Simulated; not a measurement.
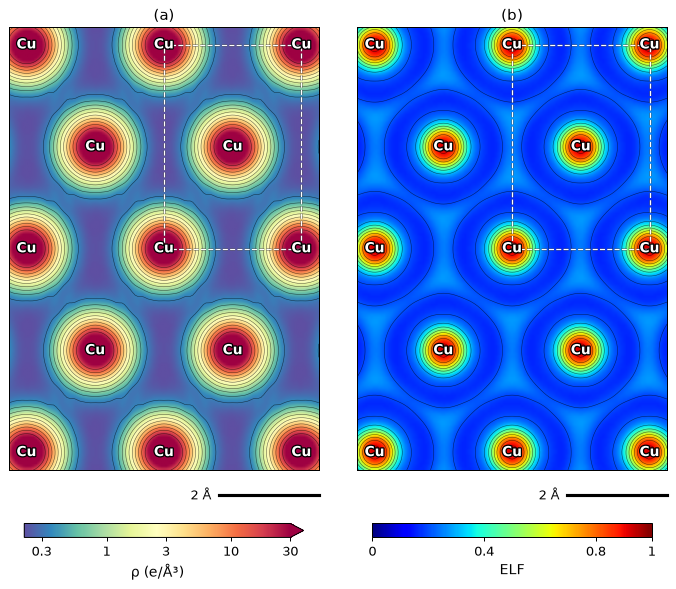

The picture shows: Cu. (a) valence pseudo-density; (b) ELF on the (110) plane of the conventional cell.

Space group I4/mmm; a structure from a database of computed crystals, not necessarily the ambient phase; computed pressure about 7 GPa in this cell.

Theory: Kohn-Sham DFT of a periodic cell, PBE, built-in PAW.

The density is the valence pseudo-density of a PAW calculation; it isn't the true density close to the nuclei.

> What does the map show?

The plane passes through Cu nuclei.
Cu–Cu (2.46 Å): ρ at the midpoint is about 0.31 e/Å³; the ELF is about 0.20 at the midpoint; no shared electron pair shows on this line.
Cu–Cu (2.75 Å): ρ is about 0.23 e/Å³ halfway; the ELF is about 0.25 at the midpoint; no shared electron pair shows on this line.
Between the atoms the lowest density in this plane is 0.22 e/Å³.
The features right at Cu lie inside the PAW spheres, where the map follows smoothed inner orbitals and isn't to be read closely.

Cost: the PBE single point behind this needed 1.4 s (wall time) on 2 threads of Arm Neoverse V2, with a peak memory of 0.29 GiB. Launch command: `dft run input.yaml --threads 2 --pin off --max-ram 5632MiB --backend cpu --events-out ev --progress --plain --runs-dir out`. The host was shared, and the program was a development build.
